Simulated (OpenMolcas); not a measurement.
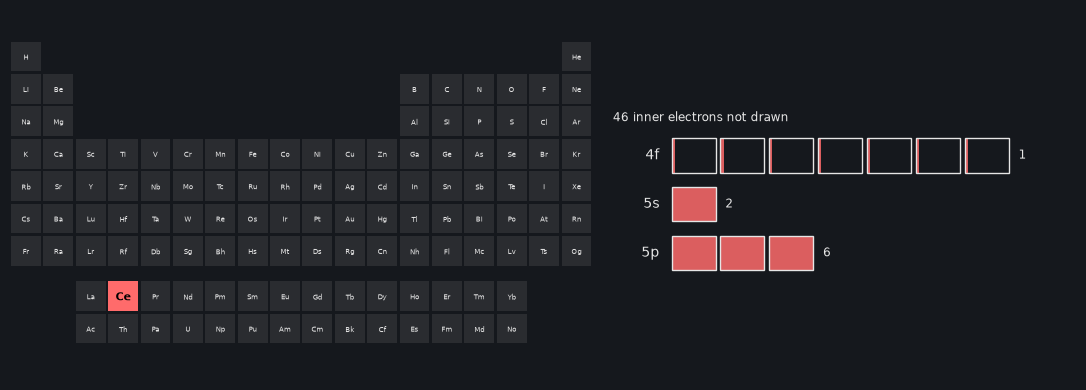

Figure 1. Left, the place of cerium in the periodic table; right, the outer shells of the leading configuration of the lowest level: a box for each of the 2l + 1 orbitals, shaded by the share of the shell that is filled, with the electron count at the right.

**Multiconfigurational calculation, with input and output: Ce³⁺**

Ce³⁺, among 12 point charges of −2 e at 2.41 Å, cuboctahedron (Oh), whose field is part of the energies. Computed at this level: state-averaged CASSCF, active space 1 electron in the shell 4f, basis ANO-RCC-VDZP, DKH2 scalar Hamiltonian, spin-orbit coupling by RASSI with atomic mean-field integrals (OpenMolcas).

## Input
```
&GATEWAY
Coord
1

Ce 0.0 0.0 0.0
Basis=ANO-RCC-VDZP
Group=XYZ
NoMove
AngMom=0.0 0.0 0.0
AMFI
XField
6 Angstrom 0
1.704127 1.704127 0.000000 -2.000000
1.704127 -1.704127 0.000000 -2.000000
0.000000 1.704127 1.704127 -2.000000
0.000000 1.704127 -1.704127 -2.000000
1.704127 0.000000 1.704127 -2.000000
1.704127 0.000000 -1.704127 -2.000000
&SEWARD
&RASSCF
FileOrb=start.orb
Symmetry=2
Spin=2
nActEl=1 0 0
Inactive=15 12
Ras2=0 7
CIRoot=7 7 1
SDav=7
CIMx=300
Iter=120 100
PrWF=0.3
OrbListing=Nothing
MaxOrb=0
SupSym
0
1
14 13 14 15 16 17 18 19 26 27 28 29 30 31 32
>>> COPY $Project.JobIph JOB001
&RASSI
NrOfJobIphs=1 7
1 2 3 4 5 6 7
IphNames
JOB001
EJob
SpinOrbit
DIPRint=1.0
SOCoupling=1000.0
Subsets=2
Property=9
'ANGMOM' 1 'ANGMOM' 2 'ANGMOM' 3 'MLTPL  1' 1 'MLTPL  1' 2 'MLTPL  1' 3
'AMFI' 1 'AMFI' 2 'AMFI' 3
SOProperty=3
'ANGMOM' 1 'ANGMOM' 2 'ANGMOM' 3
```

The file start.orb holds starting orbitals from an earlier step. A driver script formed the levels outside the program, from RASSI's spin-orbit matrix and the active-space energies, averaged over the components of each term or state.

Run as:
```bash
OMP_NUM_THREADS=1 MOLCAS_MEM=2252 MOLCAS_PROJECT=a pymolcas a.inp > a.log  # once for each step of the input, in one work folder
```

## The program's output (extracts)
```
--- SEWARD ---
Basis set label: CE.ANO-RCC...7S6P4D2F1G.

      Electronic valence basis set:
      ------------------
      Associated Effective Charge  58.000000 au
      Associated Actual Charge     58.000000 au
      Nuclear Model: Point charge

      Shell  nPrim  nBasis  Cartesian Spherical Contaminant
         s      25       7        X
         p      22       6        X
         d      15       4                 X
         f      11       2                 X
         g       4       1                 X
                  Relativistic Douglas-Kroll-Hess integrals:
                    - DKH order of Hamiltonian: 2
                    - DKH order of Properties : 0
                  Atomic mean-field integrals
--- RASSCF ---
Wave function specifications:
      -----------------------------

      Number of closed shell electrons          54
      Number of electrons in active shells       1
      Max number of holes in RAS1 space          0
      Max nr of electrons in RAS3 space          0
      Number of inactive orbitals               27
      Number of active orbitals                  7
      Number of secondary orbitals              34
      Spin quantum number                      0.5
      State symmetry                             2
Orbital specifications:
      -----------------------

      Symmetry species                           1   2
                                                ag  au
      Frozen orbitals                            0   0
      Inactive orbitals                         15  12
      Active orbitals                            0   7
      RAS1 orbitals                              0   0
      RAS2 orbitals                              0   7
      RAS3 orbitals                              0   0
      Secondary orbitals                        21  13
      Deleted orbitals                           0   0
      Number of basis functions                 36  32
      Number of CSFs                             7
      Number of root(s) required                 7
      Iter CI   SX   CI       RASSCF       Energy    max ROT     max BLB   max BLB  Level Ln srch  Step   QN
          iter iter root      energy       change     param      element    value   shift minimum  type update
 Nr of preliminary CI iterations:   1
      Total energies have been shifted. Add                -8000.00 au
        1   1    8    0  -867.84034192    0.00E+00  -1.01E-01*  11  24 2 -1.05E-01*  0.00   0.00    SX    NO
        2   1    9    0  -867.85618621   -1.58E-02*  7.16E-02   12  25 1  3.82E-02*  0.00   0.00    SX    NO
        3   1    8    0  -867.85798692   -1.80E-03* -4.94E-02   10  23 1 -1.85E-02*  0.00   0.00    SX    NO
        4   1    8    0  -867.85893497   -9.48E-04*  3.02E-02   11  24 1  1.21E-02*  0.00   0.00    SX    NO
        5   1    8    0  -867.85921499   -2.80E-04* -1.15E-02   13  26 1 -7.41E-03*  0.00   0.61    QN   YES
        6   1    7    0  -867.85941774   -2.03E-04* -1.06E-03   10  23 1 -5.06E-04*  0.00   1.08    QN   YES
        7   1    6    0  -867.85941916   -1.42E-06* -6.48E-05   10  20 2  5.48E-05   0.00   1.01    QN   YES
        8   1    6    0  -867.85941918   -2.37E-08* -4.43E-05   12  22 2  2.06E-05   0.00   1.58    QN   YES
        9   1    5    0  -867.85941919   -4.45E-09  -1.16E-05   12  25 1  1.67E-06   0.00   0.94    QN   YES
      Convergence after  9 iterations
       10   1    5    0  -867.85941919   -8.73E-11  -1.16E-05    7  23 2  3.91E-07   0.00   0.94    QN   YES
      Natural orbitals and occupation numbers for root  1
      sym 2:  -0.000000   0.000000  -0.000000  -0.000000  -0.000000   0.000000   1.000000
      Natural orbitals and occupation numbers for root  2
      sym 2:   1.000000  -0.000000  -0.000000  -0.000000  -0.000000   0.000000   0.000000
      Natural orbitals and occupation numbers for root  3
      sym 2:  -0.000000   0.000000   0.000000   1.000000  -0.000000   0.000000  -0.000000
::    RASSCF root number  1 Total energy:  -8867.86149379
::    RASSCF root number  2 Total energy:  -8867.86149379
::    RASSCF root number  3 Total energy:  -8867.86149379
::    RASSCF root number  4 Total energy:  -8867.85841535
::    RASSCF root number  5 Total energy:  -8867.85767920
::    RASSCF root number  6 Total energy:  -8867.85767920
::    RASSCF root number  7 Total energy:  -8867.85767920
--- RASSI ---
SPIN-FREE ENERGIES:
  (Shifted by EMIN (a.u.) =      -8867.8614937880)

 SF State       Relative EMIN(au)   Rel lowest level(eV)    D:o, cm**(-1)      L_eff

     1             0.0000000000        0.0000000000              0.0000         3.0
     2             0.0000000000        0.0000000000              0.0000         3.0
     3             0.0000000000        0.0000000000              0.0000         3.0
     4             0.0030784378        0.0837685598            675.6390         3.0
     5             0.0038145847        0.1038001387            837.2046         3.0
     6             0.0038145847        0.1038001387            837.2046         3.0
     7             0.0038145847        0.1038001387            837.2046         3.0
     Dipole printing threshold changed to   1.00000000E+00
Eigenvalues of complex Hamiltonian:
   -----------------------------------
  (Shifted by EMIN (a.u.) =      -8867.8614937880)

 SO State       Relative EMIN(au)   Rel lowest level(eV)    D:o, cm**(-1)     J-value

     1            -0.0051874481        0.0000000000              0.0000         1.4
     2            -0.0051874481        0.0000000000              0.0000         1.4
     3            -0.0051874480        0.0000000034              0.0000         2.4
     4            -0.0051874480        0.0000000034              0.0000         2.4
     5            -0.0028425208        0.0638087210            514.6520         2.0
     6            -0.0028425208        0.0638087210            514.6520         2.0
     7             0.0046809590        0.2685330371           2165.8650         2.8
     8             0.0046809590        0.2685330371           2165.8650         2.8
     9             0.0074559850        0.3440453422           2774.9128         2.5
    10             0.0074559850        0.3440453422           2774.9128         2.5
    11             0.0074559852        0.3440453455           2774.9129         3.0
    12             0.0074559852        0.3440453455           2774.9129         3.0
    13             0.0081466797        0.3628401003           2926.5028         2.8
    14             0.0081466797        0.3628401003           2926.5028         2.8
Weights of the five most important spin-orbit-free states for each spin-orbit state.

 SO State  Total energy (au)           Spin-free states, spin, and weights
 -------------------------------------------------------------------------------------------------------
    1        -0.005187       1 0.5  0.4313    2 0.5  0.3374    6 0.5  0.1484    5 0.5  0.0516    7 0.5  0.0251
    2        -0.005187       1 0.5  0.4314    2 0.5  0.3372    6 0.5  0.1484    5 0.5  0.0516    7 0.5  0.0252
    3        -0.005187       3 0.5  0.5105    2 0.5  0.1790    7 0.5  0.1249    5 0.5  0.0985    1 0.5  0.0853
    4        -0.005187       3 0.5  0.5103    2 0.5  0.1794    7 0.5  0.1250    5 0.5  0.0985    1 0.5  0.0851
    5        -0.002843       4 0.5  0.4612    5 0.5  0.1796    7 0.5  0.1796    6 0.5  0.1796    1 0.5  0.0000
    6        -0.002843       4 0.5  0.4612    5 0.5  0.1796    7 0.5  0.1796    6 0.5  0.1796    1 0.5  0.0000
    7         0.004681       1 0.5  0.3333    3 0.5  0.3333    2 0.5  0.3333    5 0.5  0.0000    7 0.5  0.0000
    8         0.004681       1 0.5  0.3333    3 0.5  0.3333    2 0.5  0.3333    5 0.5  0.0000    7 0.5  0.0000
    9         0.007456       7 0.5  0.4307    5 0.5  0.3380    3 0.5  0.1483    2 0.5  0.0524    1 0.5  0.0245
   10         0.007456       7 0.5  0.4307    5 0.5  0.3380    3 0.5  0.1483    2 0.5  0.0524    1 0.5  0.0245
   11         0.007456       6 0.5  0.5104    5 0.5  0.1786    1 0.5  0.1256    2 0.5  0.0977    7 0.5  0.0859
   12         0.007456       6 0.5  0.5104    5 0.5  0.1786    1 0.5  0.1256    2 0.5  0.0977    7 0.5  0.0859
```

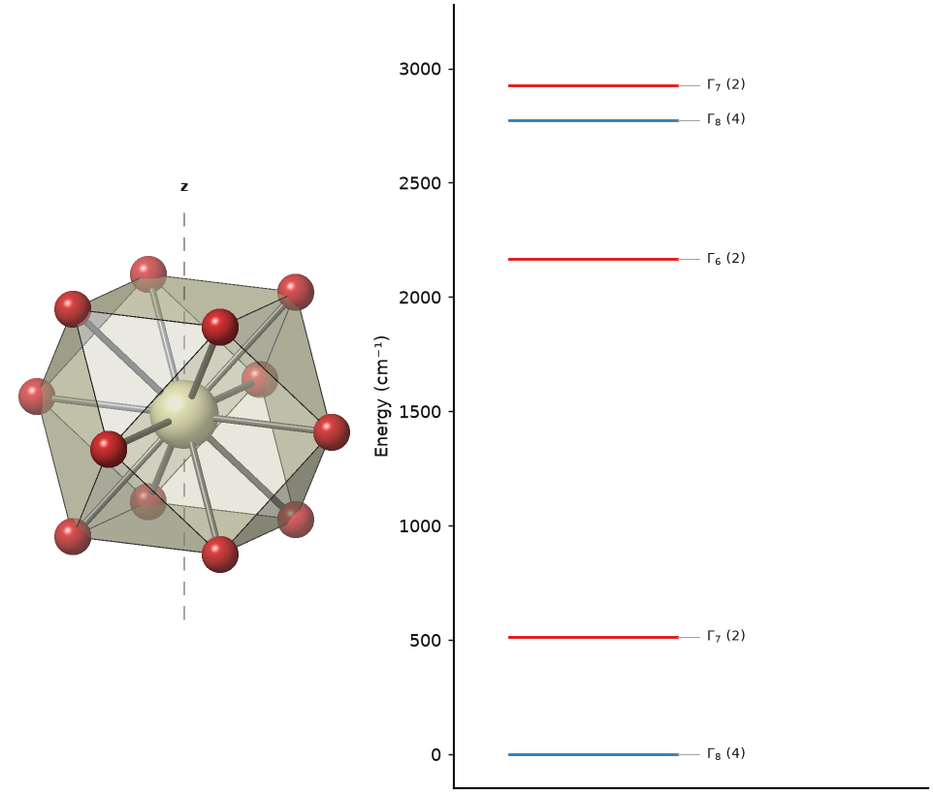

Figure 2. Ce³⁺ (4f) among 12 point charges of −2 e at 2.41 Å, arranged as: cuboctahedron (Oh), with its levels. Labels give the representation in O, Td, D4 or D3 as the site allows (double group for half-integer spin) where it could be assigned and, in brackets, the degeneracy; spin-free states, where drawn, share the zero of the spin-orbit levels. The ground level is Γ₈, 4-fold degenerate, 100 % from states of spin multiplicity 2, effective J = 2.52, with |mJ| = 1/2 the largest share (49 %). The next level lies at 515 cm⁻¹ (Γ₇). The lowest J multiplet spreads over 515 cm⁻¹.

## Summary

```
                                 quantity                      value
                                  outcome                  converged
      energy of the lowest spin-free term        −8867.86149 hartree
    energy of the lowest spin-orbit level        −8867.86668 hartree
largest spread among components of a term                   0.0 cm⁻¹
                                 hardware  1 CPU thread, shared host
                                wall time                      2.1 s
```

## Notes

Caveats: point charges have no covalency.
